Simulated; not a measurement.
**Molecular dynamics of CdTe (part 1 of 2)**

CdTe (16 atoms in the cell), computed with DFT PBE, scalar-relativistic, plane waves, PAW, no spin polarisation.

The structure derives from a Materials Project entry. It belongs to a series of runs on one base structure; here: dynamics (NVT, Langevin thermostat) at 450 K, volume × 1.0. Figures and captions count atoms from 1; the log counts them from 0 in places.

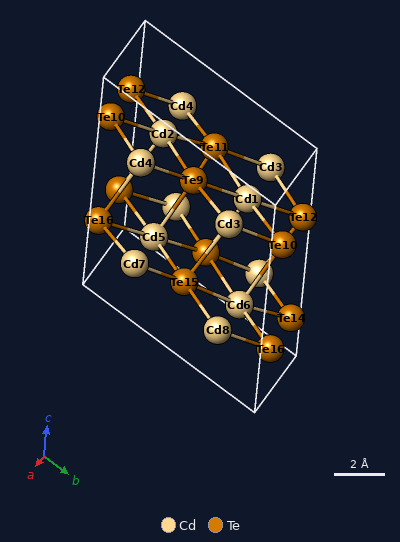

Fig. 1: The starting structure (ball-and-stick view of the cell of the calculation, seen slightly off an axis; atoms are numbered from 1 in the order of the input). Near neighbours in the crystal (not all of them lie inside the picture): Cd has 6 Te at 2.90 to 3.25 Å; Te has 6 Cd at 2.90 to 3.25 Å.

The input:
```yaml
crystal:
  lattice:
    - [6.1182348903, -6.1197045904, 0.0]
    - [6.1182348903, 6.1197045904, 0.0]
    - [-6.1182348903, 0.0, 6.1351537027]
  atoms:
    - { symbol: Cd, position: [0.4919070837, 0.7465411798, 0.7356468832] }
    - { symbol: Cd, position: [0.5094842031, 0.2586742316, 0.7536514973] }
    - { symbol: Cd, position: [-0.0021791383, 0.7587418966, 0.7592678723] }
    - { symbol: Cd, position: [0.0034177737, 0.2485203489, 0.7425180495] }
    - { symbol: Cd, position: [0.5096253865, 0.2634936468, 0.258699118] }
    - { symbol: Cd, position: [0.5034466463, 0.7628404779, 0.2387787124] }
    - { symbol: Cd, position: [1.0079851021, 0.2702815664, 0.2706635223] }
    - { symbol: Cd, position: [1.0043746548, 0.7554433862, 0.2477913141] }
    - { symbol: Te, position: [0.7417718546, 0.4926681875, 0.7357755997] }
    - { symbol: Te, position: [0.7575937224, 1.0121111592, 0.7512192755] }
    - { symbol: Te, position: [0.2602078551, 0.4935830477, 0.767047172] }
    - { symbol: Te, position: [0.237215559, 1.0068733172, 0.7384602876] }
    - { symbol: Te, position: [0.2561178626, 0.5043326018, 0.2630832226] }
    - { symbol: Te, position: [0.257410014, 0.0008284624, 0.2544261751] }
    - { symbol: Te, position: [0.7513057137, 0.4994545336, 0.2540912235] }
    - { symbol: Te, position: [0.7532138379, 0.0019902047, 0.2427475628] }
basis:
  ecutwfc: 420
kpoints:
  mp_grid: { grid: [4, 4, 4], shift: [0.5, 0.5, 0.5] }
hamiltonian:
  xc: pbe
scf:
  occupations: { method: fermi_dirac, width: 0.05 }
  lower_state_search: "off"
  convergence: { dr2_threshold: 1.0e-07 }
output:
  forces: true
  stress: true
md:
  timestep: 3.0
  n_steps: 38
  ensemble: nvt_langevin
  temperature: 450.0
  initial_velocities: maxwell_boltzmann
  seed: 58613
  friction: 0.02
```

Hardware: 4 threads of AMD EPYC (Zen 5), 16 GiB of memory available, shared host.

Launched with:
```bash
dft run input.yaml --threads 4 --pin off --max-ram 9216MiB --backend cpu --events-out ev --progress --plain --runs-dir out
```

Output:
```
Warning: md: disabling space-group detection — thermal motion breaks the input geometry's symmetry, so no spatial operation reduces the k-mesh or symmetrises the density; time reversal is kept, so that k and −k are solved as one point where they differ and the mesh holds both, and exact exchange and, on two spinor components, a DFT+U term hold to it where the run has them: on two components no moment then forms, and a state that bears one, which a typed moment (crystal.atoms[].spin; refused beside efield: under a hybrid functional) reaches, can lie lower, under hf by electronvolts; crystal.symmetry.detect: false (a key that needs symmetry detection or time reversal refuses this as the deck is read) with time_reversal: false beside it drops time reversal too
Warning: output.stress: scf.convergence.dr2_threshold = 1e-7 eV (the SCF's general default) is looser than the 1.6e-9 eV advised for a printed stress (1e-10 eV for each atom of the cell: 16). What an SCF threshold leaves in a stress goes as its square root, and in the free energy as the threshold itself, and one threshold admits the most on a small cell: of the crystals measured, under no hybrid functional and no lock of the moments, on runs that ended without the residual-converged pass, on stresses that held no estimate of that error, the worst erred by over 100 MPa in a component at 1e-7 eV an atom and by under 5 at 1e-10. Set scf.convergence.dr2_threshold to 1.6e-9 eV or tighter. The threshold is an SCF's pass mark: one that does not reach it within its budget of iterations ends unconverged, or closes short of it on a stop that the run arms, and scf.convergence.dr2_threshold's page says what that costs each kind of run
Engine: dft, x86_64-unknown-linux-gnu
Pseudopotentials: kind: paw
Pseudopotential: Cd, paw, valence charge 20, recommended cutoff 420 eV (normal), Cd.paw
Pseudopotential: Te, paw, valence charge 16, recommended cutoff 420 eV (normal), Te.paw
Functional definition: PBE
  parameter kappa = 0.804
  parameter beta = 0.06672455060314922
  exchange = pbe_x(kappa = kappa, mu = beta*pi^2/3)
  correlation = pbe_c(beta = beta)
Crystal: 16 atoms, lattice volume = 459.422 Å³
Basis set: ecut = 420 eV, 8985 PW (Γ), exchange–correlation on 120×120×120 points (8 copies of the dense FFT grid, shifted against one another)
Bands: 173, of which v1, the nominal top of the filled ones, is band 144 counted from 1 (143 counted from 0)
Symmetry: 1 space group operations
k-points: 32 of 64 (time reversal used)
Non-local potential: Cd, projectors of the file, l = 0: 3, l = 1: 2, l = 2: 2, l = 3: 1
Non-local potential: Te, projectors of the file, l = 0: 2, l = 1: 2, l = 2: 2, l = 3: 2
PAW form: soft (Blöchl's): semilocal exchange-correlation on the pseudo side does not see the compensation charge
PAW one-centre angular grid: Cd, 590 points (default); XC on 64 Gauss nodes
PAW one-centre angular grid: Te, 590 points (default); XC on 64 Gauss nodes
Initial density: superposition of atomic densities (neutral atoms: chi_scale 0, normalization atom), corrected by the library's trained network
Initial wavefunctions: pseudopotential atomic-orbital guess
Functional: x = pbe(κ = 0.804, μ = 0.2195149727645171), c = pbe(β = 0.06672455060314922)
SCF iter   1: F=—  HF=-121879.681266 eV  |F-HF|=—  |Δ(HF+E_count)|=         —  Δρ=1.23e-3  dr2=1.34e-2  ethr=1.77e-3  ⟨swp⟩=5.9  Hψ=19478  notcnv=0  defer=215
preconditioner: auto → LDOS  [metal: Δε(μ)=0.010 eV  Ē_g=11.066 eV  σ=0.050 eV  W_gap=0.05  n_scr=136 (ndim 8)  ℏωp=20.8 eV  f_vac=0.030  D(μ)=8.24/eV (n_scr^D=58)  β→1.0]
SCF iter   2: F=—  HF=-121879.681299 eV  |F-HF|=—  |Δ(HF+E_count)|=   3.33e-5  Δρ=3.41e-4  dr2=6.80e-4  ethr=4.66e-6  ⟨swp⟩=2.9  Hψ=9618  notcnv=0  defer=548
SCF iter   3: F=—  HF=-121879.681454 eV  |F-HF|=—  |Δ(HF+E_count)|=   1.55e-4  Δρ=2.47e-4  dr2=4.56e-4  ethr=2.36e-7  ⟨swp⟩=2.1  Hψ=9190  notcnv=0  defer=548
SCF iter   4: F=—  HF=-121879.681325 eV  |F-HF|=—  |Δ(HF+E_count)|=   1.29e-4  Δρ=5.59e-5  dr2=2.47e-5  ethr=1.58e-7  ⟨swp⟩=2.0  Hψ=8483  notcnv=0  defer=548
SCF iter   5: F=—  HF=-121879.681654 eV  |F-HF|=—  |Δ(HF+E_count)|=   3.29e-4  Δρ=1.54e-5  dr2=2.58e-6  ethr=8.57e-9  ⟨swp⟩=2.0  Hψ=8258  notcnv=0  defer=548
SCF iter   6: F=—  HF=-121879.681654 eV  |F-HF|=—  |Δ(HF+E_count)|=   1.46e-7  Δρ=6.46e-6  dr2=5.02e-7  ethr=8.96e-10  ⟨swp⟩=2.0  Hψ=8484  notcnv=0  defer=548
SCF iter   7: F=-121879.681654 eV  HF=-121879.681654 eV  |F-HF|=2.37e-8  |Δ(HF+E_count)|=   1.12e-7  Δρ=2.03e-6  dr2=4.31e-8  ethr=3.47e-11  ⟨swp⟩=5.0  Hψ=17467  notcnv=0
SCF 1 converged in 7 iterations: F = -121879.681654 eV  dr2 = 4.31e-8
  greatest PAW one-centre occupation: 1.000 electrons in one spin orbital (limit 2), on the Cd atom at site 3 (counted from 0), in its partial waves of l = 0
md step     0: t =     0.00 fs  T =   421.9 K  F+E_penalty+E_count = -121879.68165376 eV  E_kin = 0.872505 eV  P_inst = 0.6447 GPa  (7 SCF iters)
Initial density: handed on by an earlier stage of this run
Initial wavefunctions: those handed on with the density
iter 1 solved again at ethr=3.01e-7 eV; its pass at ethr=3.10e-3 eV (dr2=8.66e-4 eV) is discarded
SCF iter   1: F=—  HF=-121879.671255 eV  |F-HF|=—  |Δ(HF+E_count)|=         —  Δρ=5.10e-4  dr2=9.23e-4  ethr=3.01e-7  ⟨swp⟩=4.1  Hψ=28395  notcnv=0  defer=2
preconditioner: auto → LDOS  [metal: Δε(μ)=0.009 eV  Ē_g=11.059 eV  σ=0.050 eV  W_gap=0.05  n_scr=136 (ndim 8)  ℏωp=20.8 eV  f_vac=0.026  D(μ)=8.12/eV (n_scr^D=58)  β→1.0]
SCF iter   2: F=—  HF=-121879.671272 eV  |F-HF|=—  |Δ(HF+E_count)|=   1.74e-5  Δρ=3.39e-4  dr2=6.32e-4  ethr=3.01e-7  ⟨swp⟩=2.2  Hψ=9956  notcnv=0  defer=1
SCF iter   3: F=—  HF=-121879.671051 eV  |F-HF|=—  |Δ(HF+E_count)|=   2.21e-4  Δρ=6.03e-5  dr2=2.27e-5  ethr=2.20e-7  ⟨swp⟩=2.0  Hψ=9136  notcnv=0  defer=1
SCF iter   4: F=—  HF=-121879.671372 eV  |F-HF|=—  |Δ(HF+E_count)|=   3.21e-4  Δρ=2.01e-5  dr2=3.45e-6  ethr=7.89e-9  ⟨swp⟩=2.0  Hψ=9097  notcnv=0  defer=1
SCF iter   5: F=—  HF=-121879.671372 eV  |F-HF|=—  |Δ(HF+E_count)|=   5.88e-7  Δρ=6.63e-6  dr2=6.03e-7  ethr=1.20e-9  ⟨swp⟩=2.0  Hψ=8935  notcnv=0  defer=1
SCF iter   6: F=-121879.671372 eV  HF=-121879.671372 eV  |F-HF|=7.07e-8  |Δ(HF+E_count)|=   6.72e-8  Δρ=2.31e-6  dr2=7.97e-8  ethr=3.47e-11  ⟨swp⟩=3.0  Hψ=20866  notcnv=0
SCF 2 converged in 6 iterations: F = -121879.671372 eV  dr2 = 7.97e-8
md step     1: t =     3.00 fs  T =   391.0 K  F+E_penalty+E_count = -121879.67137172 eV  E_kin = 0.808670 eV  P_inst = 0.6449 GPa  (6 SCF iters)
[... from here on the SCF iterations and repeated set-up lines of each step are left out, up to the last step ...]
SCF 3 converged in 6 iterations: F = -121879.664015 eV  dr2 = 7.18e-8
md step     2: t =     6.00 fs  T =   394.2 K  F+E_penalty+E_count = -121879.66401536 eV  E_kin = 0.815348 eV  P_inst = 0.6568 GPa  (6 SCF iters)
SCF 4 converged in 6 iterations: F = -121879.659662 eV  dr2 = 6.38e-8
md step     3: t =     9.00 fs  T =   336.5 K  F+E_penalty+E_count = -121879.65966201 eV  E_kin = 0.695917 eV  P_inst = 0.6353 GPa  (6 SCF iters)
SCF 5 converged in 6 iterations: F = -121879.655058 eV  dr2 = 5.30e-8
md step     4: t =    12.00 fs  T =   308.8 K  F+E_penalty+E_count = -121879.65505826 eV  E_kin = 0.638729 eV  P_inst = 0.6280 GPa  (6 SCF iters)
SCF 6 converged in 5 iterations: F = -121879.650903 eV  dr2 = 6.16e-9
md step     5: t =    15.00 fs  T =   296.2 K  F+E_penalty+E_count = -121879.65090284 eV  E_kin = 0.612645 eV  P_inst = 0.6238 GPa  (5 SCF iters)
SCF 7 converged in 5 iterations: F = -121879.646351 eV  dr2 = 8.19e-9
md step     6: t =    18.00 fs  T =   302.4 K  F+E_penalty+E_count = -121879.64635086 eV  E_kin = 0.625441 eV  P_inst = 0.6249 GPa  (5 SCF iters)
SCF 8 converged in 4 iterations: F = -121879.640881 eV  dr2 = 8.17e-8
md step     7: t =    21.00 fs  T =   355.6 K  F+E_penalty+E_count = -121879.64088052 eV  E_kin = 0.735537 eV  P_inst = 0.6481 GPa  (4 SCF iters)
SCF 9 converged in 5 iterations: F = -121879.635943 eV  dr2 = 1.54e-8
md step     8: t =    24.00 fs  T =   350.4 K  F+E_penalty+E_count = -121879.63594318 eV  E_kin = 0.724711 eV  P_inst = 0.6410 GPa  (5 SCF iters)
SCF 10 converged in 4 iterations: F = -121879.629973 eV  dr2 = 7.34e-8
md step     9: t =    27.00 fs  T =   315.2 K  F+E_penalty+E_count = -121879.62997336 eV  E_kin = 0.651916 eV  P_inst = 0.6219 GPa  (4 SCF iters)
SCF 11 converged in 6 iterations: F = -121879.622143 eV  dr2 = 2.58e-8
md step    10: t =    30.00 fs  T =   402.2 K  F+E_penalty+E_count = -121879.62214328 eV  E_kin = 0.831882 eV  P_inst = 0.6645 GPa  (6 SCF iters)
SCF 12 converged in 5 iterations: F = -121879.614968 eV  dr2 = 7.82e-9
md step    11: t =    33.00 fs  T =   370.9 K  F+E_penalty+E_count = -121879.61496794 eV  E_kin = 0.767104 eV  P_inst = 0.6520 GPa  (5 SCF iters)
SCF 13 converged in 5 iterations: F = -121879.608869 eV  dr2 = 1.09e-8
md step    12: t =    36.00 fs  T =   317.0 K  F+E_penalty+E_count = -121879.60886893 eV  E_kin = 0.655677 eV  P_inst = 0.6333 GPa  (5 SCF iters)
SCF 14 converged in 4 iterations: F = -121879.604506 eV  dr2 = 8.33e-8
md step    13: t =    39.00 fs  T =   305.7 K  F+E_penalty+E_count = -121879.60450572 eV  E_kin = 0.632221 eV  P_inst = 0.6349 GPa  (4 SCF iters)
SCF 15 converged in 5 iterations: F = -121879.602516 eV  dr2 = 1.52e-8
md step    14: t =    42.00 fs  T =   254.7 K  F+E_penalty+E_count = -121879.60251576 eV  E_kin = 0.526754 eV  P_inst = 0.6143 GPa  (5 SCF iters)
SCF 16 converged in 4 iterations: F = -121879.602032 eV  dr2 = 8.12e-8
md step    15: t =    45.00 fs  T =   302.8 K  F+E_penalty+E_count = -121879.60203152 eV  E_kin = 0.626340 eV  P_inst = 0.6405 GPa  (4 SCF iters)
SCF 17 converged in 4 iterations: F = -121879.601009 eV  dr2 = 6.11e-8
md step    16: t =    48.00 fs  T =   335.1 K  F+E_penalty+E_count = -121879.60100899 eV  E_kin = 0.693136 eV  P_inst = 0.6622 GPa  (4 SCF iters)
SCF 18 converged in 5 iterations: F = -121879.597185 eV  dr2 = 1.28e-8
md step    17: t =    51.00 fs  T =   393.8 K  F+E_penalty+E_count = -121879.59718472 eV  E_kin = 0.814346 eV  P_inst = 0.7014 GPa  (5 SCF iters)
SCF 19 converged in 4 iterations: F = -121879.590951 eV  dr2 = 8.93e-8
md step    18: t =    54.00 fs  T =   433.6 K  F+E_penalty+E_count = -121879.59095059 eV  E_kin = 0.896698 eV  P_inst = 0.7387 GPa  (4 SCF iters)
SCF 20 converged in 4 iterations: F = -121879.583318 eV  dr2 = 7.87e-8
md step    19: t =    57.00 fs  T =   381.6 K  F+E_penalty+E_count = -121879.58331753 eV  E_kin = 0.789263 eV  P_inst = 0.7392 GPa  (4 SCF iters)
SCF 21 converged in 6 iterations: F = -121879.573814 eV  dr2 = 1.77e-8
md step    20: t =    60.00 fs  T =   434.3 K  F+E_penalty+E_count = -121879.57381421 eV  E_kin = 0.898203 eV  P_inst = 0.7949 GPa  (6 SCF iters)
SCF 22 converged in 5 iterations: F = -121879.559925 eV  dr2 = 1.19e-8
md step    21: t =    63.00 fs  T =   428.2 K  F+E_penalty+E_count = -121879.55992505 eV  E_kin = 0.885642 eV  P_inst = 0.8280 GPa  (5 SCF iters)
SCF 23 converged in 5 iterations: F = -121879.545592 eV  dr2 = 5.89e-9
md step    22: t =    66.00 fs  T =   353.1 K  F+E_penalty+E_count = -121879.54559226 eV  E_kin = 0.730316 eV  P_inst = 0.8262 GPa  (5 SCF iters)
SCF 24 converged in 5 iterations: F = -121879.535171 eV  dr2 = 1.07e-8
md step    23: t =    69.00 fs  T =   342.3 K  F+E_penalty+E_count = -121879.53517124 eV  E_kin = 0.707940 eV  P_inst = 0.8455 GPa  (5 SCF iters)
SCF 25 converged in 5 iterations: F = -121879.527096 eV  dr2 = 9.26e-9
md step    24: t =    72.00 fs  T =   359.8 K  F+E_penalty+E_count = -121879.52709553 eV  E_kin = 0.744183 eV  P_inst = 0.8717 GPa  (5 SCF iters)
SCF 26 converged in 5 iterations: F = -121879.514607 eV  dr2 = 4.30e-9
md step    25: t =    75.00 fs  T =   421.3 K  F+E_penalty+E_count = -121879.51460657 eV  E_kin = 0.871294 eV  P_inst = 0.9240 GPa  (5 SCF iters)
SCF 27 converged in 5 iterations: F = -121879.494111 eV  dr2 = 7.33e-9
md step    26: t =    78.00 fs  T =   417.2 K  F+E_penalty+E_count = -121879.49411052 eV  E_kin = 0.862925 eV  P_inst = 0.9539 GPa  (5 SCF iters)
SCF 28 converged in 5 iterations: F = -121879.471957 eV  dr2 = 1.06e-8
md step    27: t =    81.00 fs  T =   485.5 K  F+E_penalty+E_count = -121879.47195745 eV  E_kin = 1.003991 eV  P_inst = 1.0180 GPa  (5 SCF iters)
SCF 29 converged in 4 iterations: F = -121879.449672 eV  dr2 = 9.23e-8
md step    28: t =    84.00 fs  T =   583.4 K  F+E_penalty+E_count = -121879.44967154 eV  E_kin = 1.206539 eV  P_inst = 1.0940 GPa  (4 SCF iters)
SCF 30 converged in 5 iterations: F = -121879.426557 eV  dr2 = 7.21e-9
md step    29: t =    87.00 fs  T =   593.4 K  F+E_penalty+E_count = -121879.42655653 eV  E_kin = 1.227240 eV  P_inst = 1.1248 GPa  (5 SCF iters)
SCF 31 converged in 6 iterations: F = -121879.404563 eV  dr2 = 3.37e-8
md step    30: t =    90.00 fs  T =   560.2 K  F+E_penalty+E_count = -121879.40456347 eV  E_kin = 1.158616 eV  P_inst = 1.1321 GPa  (6 SCF iters)
SCF 32 converged in 5 iterations: F = -121879.385579 eV  dr2 = 9.18e-9
md step    31: t =    93.00 fs  T =   502.7 K  F+E_penalty+E_count = -121879.38557885 eV  E_kin = 1.039710 eV  P_inst = 1.1261 GPa  (5 SCF iters)
SCF 33 converged in 5 iterations: F = -121879.369472 eV  dr2 = 1.75e-8
md step    32: t =    96.00 fs  T =   569.5 K  F+E_penalty+E_count = -121879.36947156 eV  E_kin = 1.177901 eV  P_inst = 1.1771 GPa  (5 SCF iters)
SCF 34 converged in 5 iterations: F = -121879.355697 eV  dr2 = 6.24e-9
md step    33: t =    99.00 fs  T =   571.2 K  F+E_penalty+E_count = -121879.35569665 eV  E_kin = 1.181251 eV  P_inst = 1.1967 GPa  (5 SCF iters)
SCF 35 converged in 5 iterations: F = -121879.342974 eV  dr2 = 1.01e-8
md step    34: t =   102.00 fs  T =   616.7 K  F+E_penalty+E_count = -121879.34297438 eV  E_kin = 1.275400 eV  P_inst = 1.2379 GPa  (5 SCF iters)
SCF 36 converged in 5 iterations: F = -121879.330481 eV  dr2 = 1.30e-8
md step    35: t =   105.00 fs  T =   589.3 K  F+E_penalty+E_count = -121879.33048074 eV  E_kin = 1.218785 eV  P_inst = 1.2411 GPa  (5 SCF iters)
SCF 37 converged in 4 iterations: F = -121879.319147 eV  dr2 = 9.78e-8
md step    36: t =   108.00 fs  T =   575.6 K  F+E_penalty+E_count = -121879.31914715 eV  E_kin = 1.190362 eV  P_inst = 1.2491 GPa  (4 SCF iters)
SCF 38 converged in 5 iterations: F = -121879.306337 eV  dr2 = 7.84e-9
md step    37: t =   111.00 fs  T =   539.3 K  F+E_penalty+E_count = -121879.30633675 eV  E_kin = 1.115450 eV  P_inst = 1.2505 GPa  (5 SCF iters)
iter 1 solved again at ethr=3.88e-7 eV; its pass at ethr=3.10e-3 eV (dr2=1.12e-3 eV) is discarded
SCF iter   1: F=—  HF=-121879.294443 eV  |F-HF|=—  |Δ(HF+E_count)|=         —  Δρ=6.24e-4  dr2=1.35e-3  ethr=3.88e-7  ⟨swp⟩=3.2  Hψ=30276  notcnv=0
preconditioner: auto → LDOS  [metal: Δε(μ)=0.021 eV  Ē_g=11.071 eV  σ=0.050 eV  W_gap=0.11  n_scr=136 (ndim 8)  ℏωp=20.8 eV  f_vac=0.027  D(μ)=6.73/eV (n_scr^D=26)  β→1.0]
SCF iter   2: F=—  HF=-121879.294497 eV  |F-HF|=—  |Δ(HF+E_count)|=   5.34e-5  Δρ=4.19e-4  dr2=1.03e-3  ethr=3.88e-7  ⟨swp⟩=2.0  Hψ=10126  notcnv=0
SCF iter   3: F=—  HF=-121879.294161 eV  |F-HF|=—  |Δ(HF+E_count)|=   3.36e-4  Δρ=7.15e-5  dr2=3.31e-5  ethr=3.56e-7  ⟨swp⟩=2.4  Hψ=9633  notcnv=0
SCF iter   4: F=—  HF=-121879.294442 eV  |F-HF|=—  |Δ(HF+E_count)|=   2.82e-4  Δρ=2.70e-5  dr2=6.12e-6  ethr=1.15e-8  ⟨swp⟩=2.0  Hψ=9133  notcnv=0
SCF iter   5: F=—  HF=-121879.294441 eV  |F-HF|=—  |Δ(HF+E_count)|=   1.35e-6  Δρ=6.75e-6  dr2=5.27e-7  ethr=2.13e-9  ⟨swp⟩=2.0  Hψ=9131  notcnv=0
SCF iter   6: F=-121879.294441 eV  HF=-121879.294441 eV  |F-HF|=6.38e-8  |Δ(HF+E_count)|=   1.71e-8  Δρ=2.68e-6  dr2=7.58e-8  ethr=3.47e-11  ⟨swp⟩=5.0  Hψ=17727  notcnv=0
SCF 39 converged in 6 iterations: F = -121879.294441 eV  dr2 = 7.58e-8
md step    38: t =   114.00 fs  T =   528.2 K  F+E_penalty+E_count = -121879.29444103 eV  E_kin = 1.092422 eV  P_inst = 1.2668 GPa  (6 SCF iters)
```

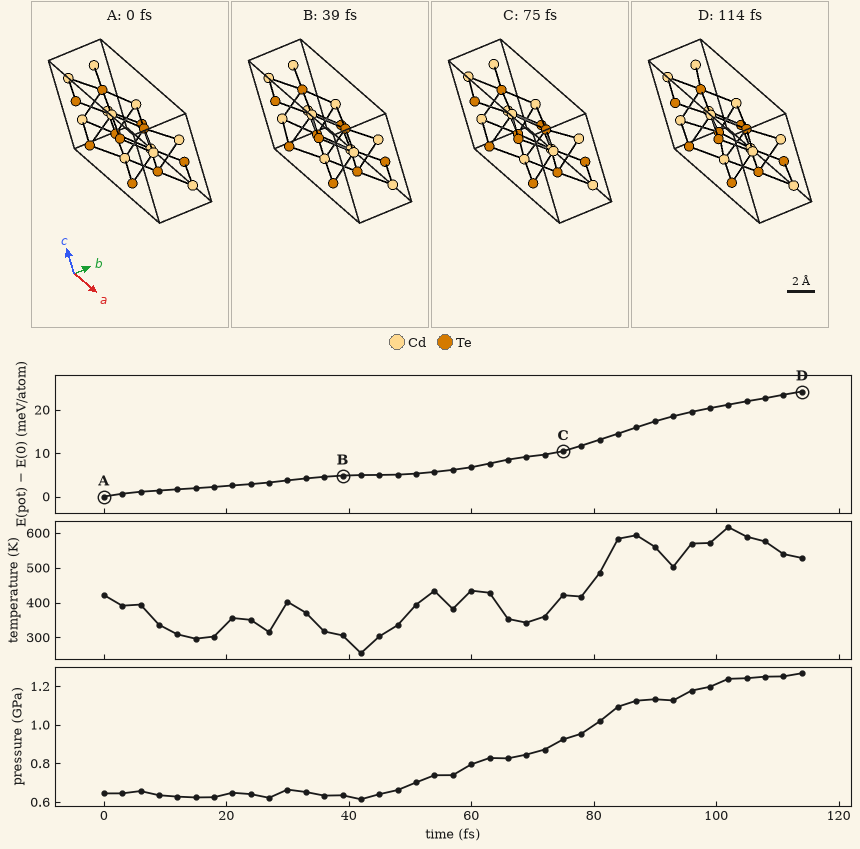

Fig. 2: Frames of the molecular dynamics (ball-and-stick, simulation cell, seen slightly off an axis) above the curves, on which the letters mark them. The trajectory kept here has 39 frames over 114 fs. The temperature starts at 422 K, ranges from 255 to 617 K and averages 493 K over the second half. The potential energy ends 24.2 meV/atom above its first value. With the common drift removed, the root-mean-square displacement is 0.19 Å.

The PBE dynamics run behind this (16 atoms in its input) took 11 min of wall time on 4 threads of AMD EPYC 9R45 (Zen 5). The machine was shared with other jobs. The program was a development build.
